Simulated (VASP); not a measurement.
# Te2Pt (Moncheite) with LDA: from relaxation to properties, part 2 of 2

Aim: relax Te2Pt (Moncheite) with LDA, compute its properties on that cell and hold them against experiment. The start is a cell from a database of measured crystal structures.

VASP 6.6.1, plane waves and PAW; the level of theory is named at each step.

So far. Step 7 (Zone-centre phonons (LDA)): The three acoustic modes come out at zero, and all others are real. By the characters of their eigenvectors the optical modes sort into (cm⁻¹) Raman active: Eg 108, A1g 155; infrared active: A2u 164, Eu 174. With a centre of inversion no mode is active in both. Step 8 (Core-level energies (LDA)): Atoms of one element give levels within 0.1 eV of each other. The relaxed cell has a = 4.017, c = 5.122 Å (conventional setting).

The database entry behind the starting cell differs from later determinations by our own check (about 0.4 % short, ideal inner coordinate), so it need not match the best structure at ambient conditions.

## Step 9: Bands along the symmetry lines (LDA + SOC)

This step: LDA, spin-orbit coupling; plane waves and PAW (Te, Pt) (VASP 6.6.1).

The mesh alone shows little of the dispersion and can miss band extrema, so KPOINTS_OPT adds a path through the symmetry points after the self-consistent cycle. Spin-orbit coupling needs spinors and the noncollinear program, where each band holds one electron.

File INCAR:

```
SYSTEM = Te2Pt
PREC = Accurate
ENCUT = 400
EDIFF = 1E-06
NELM = 100
ISMEAR = 0
SIGMA = 0.05
LREAL = .FALSE.
ALGO = Normal
GGA = CA
LNONCOLLINEAR = .TRUE.
MAGMOM = 0 0 0 0 0 0 0 0 0
NBANDS = 34
GGA_COMPAT = .FALSE.
LASPH = .TRUE.
LSORBIT = .TRUE.
LMAXMIX = 4
LORBIT = 11
LWAVE = .FALSE.
LCHARG = .FALSE.
KPAR = 2
```

File POSCAR:

```
Te2Pt
1.0
    4.0172852372      0.0000000000      0.0000000000
   -2.0086426186      3.4790710697      0.0000000000
    0.0000000000      0.0000000000      5.1216661010
Te Pt
2 1
Direct
    0.3333333333      0.6666666667      0.2623624959
    0.6666666667      0.3333333333      0.7376375041
    0.0000000000      0.0000000000      0.0000000000
```

File KPOINTS:

```
Automatic mesh
0
Gamma
5 5 3
0 0 0
```

File KPOINTS_OPT:

```
Line mode
16
Line-mode
Reciprocal
  0.00000000   0.00000000   0.00000000 GAMMA
  0.50000000   0.00000000   0.00000000 M

  0.50000000   0.00000000   0.00000000 M
  0.33333333   0.33333333   0.00000000 K

  0.33333333   0.33333333   0.00000000 K
  0.00000000   0.00000000   0.00000000 GAMMA

  0.00000000   0.00000000   0.00000000 GAMMA
  0.00000000   0.00000000   0.50000000 A

  0.00000000   0.00000000   0.50000000 A
  0.50000000   0.00000000   0.50000000 L

  0.50000000   0.00000000   0.50000000 L
  0.33333333   0.33333333   0.50000000 H

  0.33333333   0.33333333   0.50000000 H
  0.00000000   0.00000000   0.50000000 A

  0.50000000   0.00000000   0.50000000 L
  0.50000000   0.00000000   0.00000000 M

  0.33333333   0.33333333   0.00000000 K
  0.33333333   0.33333333   0.50000000 H
```

PAW data sets: Te and Pt (LDA family, release 64).

Run with:

```sh
mpirun -np 2 vasp_ncl
```

The job ended after 4.9 min (2 MPI ranks of AMD EPYC 7R43, shared host; peak memory 0.47 GiB).

Numbers from this step:

* bands: 34
* irreducible k-points: 12
* free energy (TOTEN): -16.93 eV
* energy at zero smearing: -16.93 eV
* Fermi energy: 8.854 eV
* pressure: 0.3804 GPa

On-site spin-orbit energy by atom:

```
atom  on-site spin-orbit energy (eV)
 Te1                          -0.205
 Te2                          -0.205
 Pt3                          -0.684
```

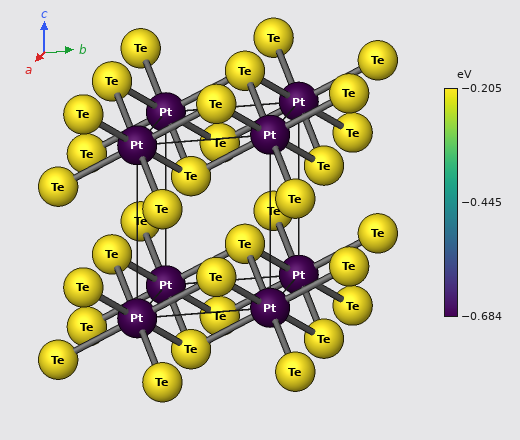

Atoms coloured by on-site spin-orbit energy. Some periodic images of atoms are drawn too.

The electronic bands at the labelled points (eV, zero at the Fermi level; # counts the bands kept):

```
    point    #15    #16    #17    #18    #19    #20    #21    #22
        Γ   0.00   0.00   0.94   0.94   1.06   1.06   1.80   1.80
        M  -3.16  -3.16  -2.67  -2.67   0.22   0.22   2.72   2.72
        K  -1.84  -1.84  -1.68  -1.68  -0.13  -0.13  -0.05  -0.05
        Γ   0.00   0.00   0.94   0.94   1.06   1.06   1.80   1.80
        A  -1.24  -1.24  -0.82  -0.82   2.23   2.23   2.49   2.49
        L  -2.43  -2.43  -0.57  -0.57   0.42   0.42   1.49   1.49
        H  -2.60  -2.60  -2.43  -2.43   2.55   2.55   2.82   2.82
        A  -1.24  -1.24  -0.82  -0.82   2.23   2.23   2.49   2.49
jump to L  -2.43  -2.43  -0.57  -0.57   0.42   0.42   1.49   1.49
        M  -3.16  -3.16  -2.67  -2.67   0.22   0.22   2.72   2.72
jump to K  -1.84  -1.84  -1.68  -1.68  -0.13  -0.13  -0.05  -0.05
        H  -2.60  -2.60  -2.43  -2.43   2.55   2.55   2.82   2.82
```

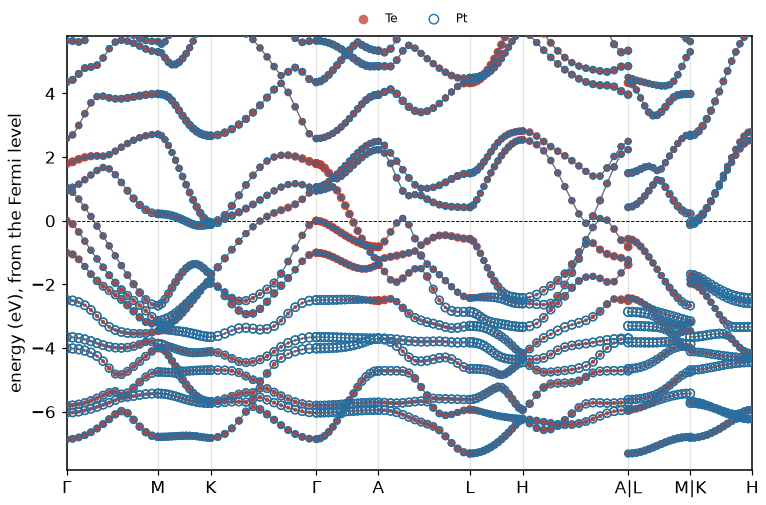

Electronic bands along the path; dots are coloured as in the legend, and their area grows with the weight.

At these settings, which differ from those of the relaxation, the cell is under a pressure of 0.4 GPa.

## Step 10: Outcome

| Property | Result |
| --- | --- |
| relaxed volume | 23.86 Å³/atom |
| relaxed conventional cell a, b, c | 4.017, 4.017, 5.122 Å; angles 90.0, 90.0, 120.0° |
| space group after relaxing, within 0.02 Å | P-3m1 (No. 164) |
| band gap | none, a metal |
| DOS at the Fermi level | 1.05 states/eV/cell |
| highest zone-centre mode | 174 cm⁻¹ |
| shallowest level of the frozen cores | Te1 4d, 37.4 eV deep |
| band gap (LDA + SOC) | none, a metal |

What this shows: With LDA, Te2Pt (Moncheite) relaxes to 23.86 Å³/atom in space group P-3m1 (held by the symmetry of the run) and comes out as a metal. Against the listed cell the volume lies -1.2 % (a +0.2 %, c -1.5 %). Bands along the symmetry lines (LDA): Of the bands kept, 3 cross the Fermi level on this path. Zone-centre phonons (LDA): The highest mode in this list at Γ, 173.8 cm⁻¹, has its largest share on Pt (57 % of the kinetic energy). Bands along the symmetry lines (LDA + SOC): Of the bands kept, 6 cross the Fermi level on this path (spinor bands, one electron each). The k-sampling is coarse for a metal, so the Fermi level, pressures and the shape of the cell carry errors. Modes at Γ alone can't show that the crystal is stable at other wave vectors. No search among competing phases was made, and a listed structure need not be the one stable at ambient conditions. All values are for a static lattice at zero temperature.

Comparison with the measured values:

```
              quantity  measured             LDA
lattice constant a (Å)    4.0257  4.017 (-0.2 %)
lattice constant c (Å)    5.2235  5.122 (-1.9 %)
 Raman mode, Eg (cm⁻¹)       110    108 (-1.5 %)
Raman mode, A1g (cm⁻¹)       157    155 (-1.2 %)
```

Measured values from arxiv:1807.08227 (2018) and arxiv:1607.03643 (2016).

**Verdict.** The lattice constant a is off by -0.2 %: good agreement. The lattice constant c is off by -1.9 %: fair agreement. The Raman mode is off by -1.5 %: good agreement. The Raman mode is off by -1.2 %: good agreement. The grades are ours: good and fair within 0.7 and 1.5 % for the lattice constant a, 0.8 and 2 % for the lattice constant c and 3 and 7 % for the Raman mode. Zero-point motion and thermal expansion (measured at up to 300 K) are not in the computed lattice constants and Raman mode.

[Lines on the potential files, build, host, timing and source positions are cut from VASP's logs without a mark.]

[Logs are printed without paths, hosts, clocks, repeated set-up lines and the standing remarks that a program may print on its own settings, such as how far it seeks lower states.]

[Hosts, paths, dates, database ids (printed as entryN), source tags and the programs' standing remarks are cut or masked in the printed files.]

[A measured line is paired with the nearest computed mode of its activity, which favours agreement.]

[In band tables of VASP the shares of atoms and orbitals are scaled to a sum of 1 inside the atoms' spheres.]
